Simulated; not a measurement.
**Single-point calculation of C3H9DyS3**

System: C3H9DyS3 (Dy(SMe)3), multiplicity 6.
Method: UKS PBE0-D4/def2-TZVP.

The geometry comes from this level: r2SCAN-D4/def2-SVP.

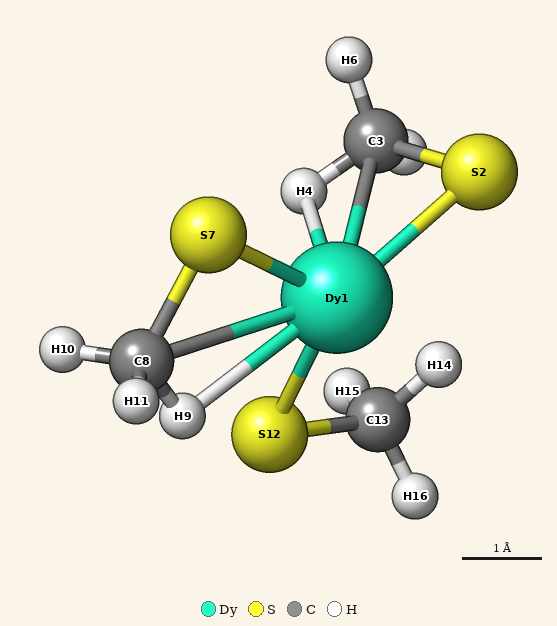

Fig. 1: The structure as given in the input (ball-and-stick view, seen at a tilt; atoms are numbered from 1 in the order of the input). Sticks mark near contacts. Bond lengths as drawn: C–Dy 2.84 to 3.04 Å, C–H 1.10 to 1.12 Å, C–S 1.83 to 1.84 Å, Dy–H 2.36 to 2.62 Å and Dy–S 2.52 to 2.55 Å.

## The input
```yaml
crystal:
  periodic: [false, false, false]
  atoms:
    - {symbol: Dy, position_ang: [0.266394, 0.924317, 0.462805]}
    - {symbol: S, position_ang: [2.708083, 0.325932, 0.810919]}
    - {symbol: C, position_ang: [2.314825, -0.678702, -0.673034]}
    - {symbol: H, position_ang: [1.240274, -0.650610, -1.004075]}
    - {symbol: H, position_ang: [2.511936, -1.744673, -0.485941]}
    - {symbol: H, position_ang: [2.905924, -0.345469, -1.537777]}
    - {symbol: S, position_ang: [-0.262180, 2.905175, -1.001147]}
    - {symbol: C, position_ang: [-2.036057, 2.496728, -0.747472]}
    - {symbol: H, position_ang: [-2.203933, 1.647974, -0.044768]}
    - {symbol: H, position_ang: [-2.502383, 2.209184, -1.701159]}
    - {symbol: H, position_ang: [-2.562859, 3.368192, -0.331639]}
    - {symbol: S, position_ang: [-1.489259, -0.918036, 0.543153]}
    - {symbol: C, position_ang: [-0.389868, -2.180189, 1.305650]}
    - {symbol: H, position_ang: [0.610874, -1.783654, 1.559378]}
    - {symbol: H, position_ang: [-0.260791, -3.024633, 0.612686]}
    - {symbol: H, position_ang: [-0.850971, -2.551535, 2.232431]}
basis:
  gaussian: {orbitals: def2-TZVP, initial_orbitals: start.molden}
magnetization: {spin_polarized: true, initial_magnetization: 5}
hamiltonian: {xc: pbe0, dispersion: d4}
scf: {omitted_lower_state_checks: [starts]}
output: {orbitals: {seedname: orbitals}}
```

Run on 4 threads of Arm Neoverse V1, 23 GiB of memory available, shared host.

Launch command:
```bash
dft run in.yaml --threads 4 --pin off --events-out ev --progress --plain --max-ram 6963MiB
```

## Log
```
Functional definition: PBE0
  name "PBE0"
  cite "Adamo & Barone, J. Chem. Phys. 110, 6158 (1999) doi:10.1063/1.478522"
  cite "Perdew, Burke & Ernzerhof, Phys. Rev. Lett. 77, 3865 (1996) doi:10.1103/PhysRevLett.77.3865"
  parent pbe
  parameter a = 0.25
  parameter kappa = 0.804
  parameter beta = 0.06672455060314922
  exchange = (1 - a)*pbe_x(kappa = kappa, mu = beta*pi^2/3) + a*exact_x
  correlation = pbe_c(beta = beta)
these checks for a lower state are left out or cut short: starts
basis functions trapped inside cores are left out: 1
2726 factors; their error is unknown
mean field evaluation 1: about -59815.5936 eV, gradient 1.2e2 eV
mean field evaluation 2: about -59819.4119 eV, gradient 4.5e0 eV
mean field evaluation 4: about -59819.6603 eV, gradient 3.5e-1 eV
mean field evaluation 8: about -59819.6607 eV, gradient 4.0e-2 eV
mean field evaluation 16: about -59819.6608 eV, gradient 4.5e-5 eV
mean field -59819.66079308 eV, -2198.3319869233 hartree, gradient 8.4e-6 eV, S^2 8.759872; 0 other end points of the search recorded, 0 dependent functions left out
reference -59819.66084138 eV, -2198.3319886984 hartree; 59, 54 occupied and 291, 296 virtual orbitals, 2726 factors
Total energy: -59820.08020836 eV, -2198.3474001506 hartree
Checks for a lower state left out: starts
```

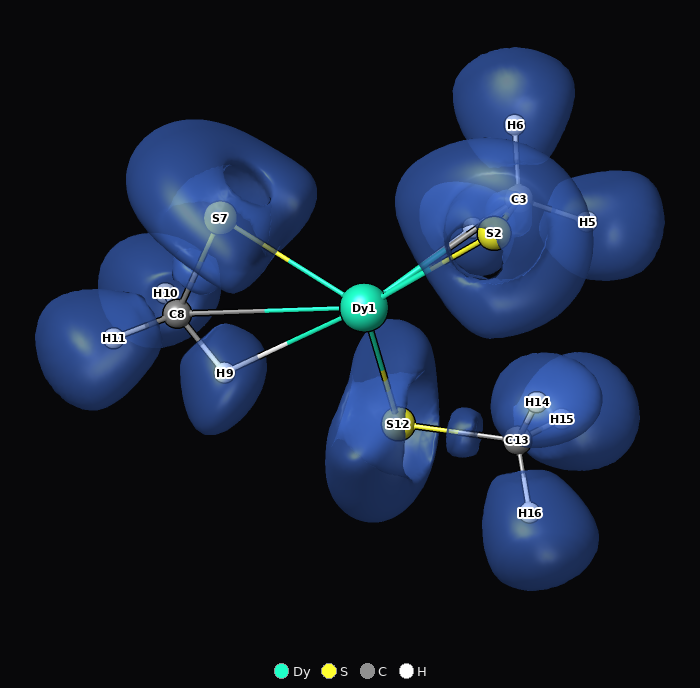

Fig. 2: Isosurface of the electron localisation function at 0.8 (blue), seen at a tilt. Only the valence region is drawn (cores and ρ < 0.01 e/Å³ removed). Values along the shortest contacts: C–S (1.83 Å): the ELF peaks at about 0.90 between the atoms, which marks a shared electron pair. Dy–S (2.52 Å): the ELF peaks at about 0.85 in the valence shell of S, 0.9 Å from its nucleus, and is about 0.35 at the midpoint.

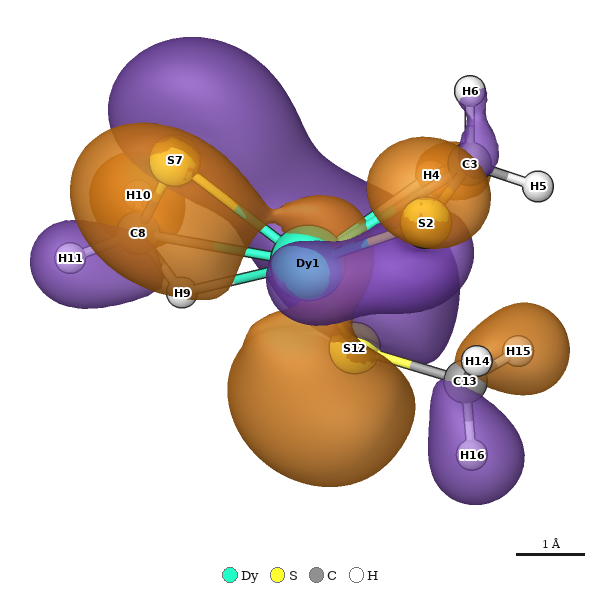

Fig. 3: One frontier orbital at ±0.05 Å⁻³ᐟ² (orange and purple are the two phases), seen at a tilt. The HOMO−1 (α), at −6.80 eV.

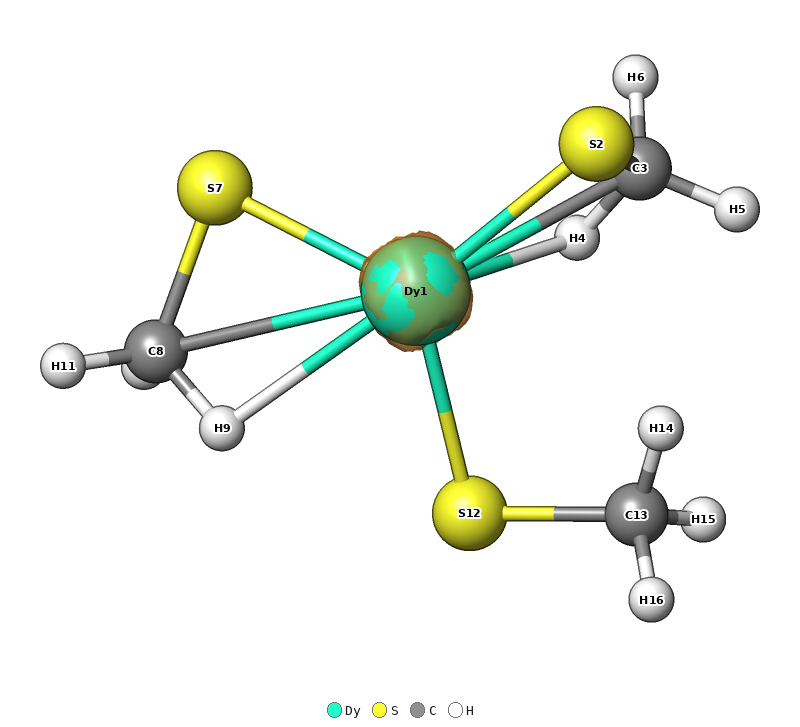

Fig. 4: Isosurface of the spin density (α minus β) at +1 e/Å³ (orange), seen face on. The unpaired spin (5 electrons) lies mostly on Dy1 (about 5.0), in electrons by Hirshfeld's partition.

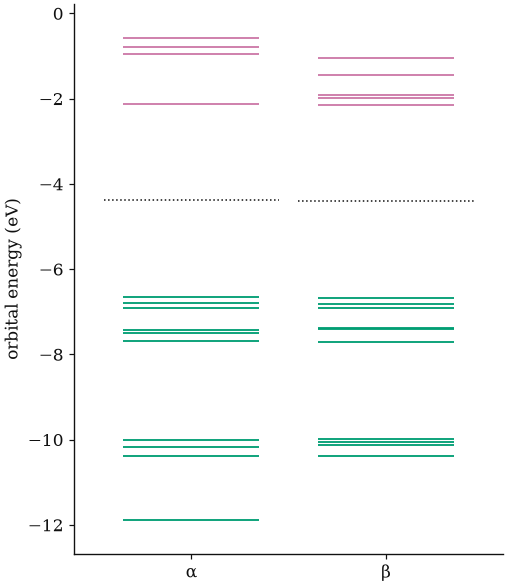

Fig. 5: Orbital energies near the frontier for α and β spins; the dotted line parts filled from empty levels, and levels within 0.02 eV of each other stand side by side. α: highest filled −6.65 eV, lowest empty −2.12 eV, 4.53 eV apart; β: highest filled −6.68 eV, lowest empty −2.15 eV, 4.53 eV apart.

## Summary

```json
{"quantity": "outcome", "value": "converged"}
{"quantity": "total energy", "value": "−59820.0802 eV"}
{"quantity": "mean-field energy", "value": "−59819.6608 eV"}
{"quantity": "dispersion energy", "value": "−0.4194 eV"}
{"quantity": "⟨S²⟩", "value": "8.760"}
{"quantity": "SCF solution under orbital rotations", "value": "stable"}
{"quantity": "HOMO (either spin)", "value": "−6.65 eV"}
{"quantity": "LUMO (either spin)", "value": "−2.15 eV"}
{"quantity": "wall time", "value": "18 min (CPU time 71 min)"}
{"quantity": "peak memory", "value": "2.7 GiB"}
```
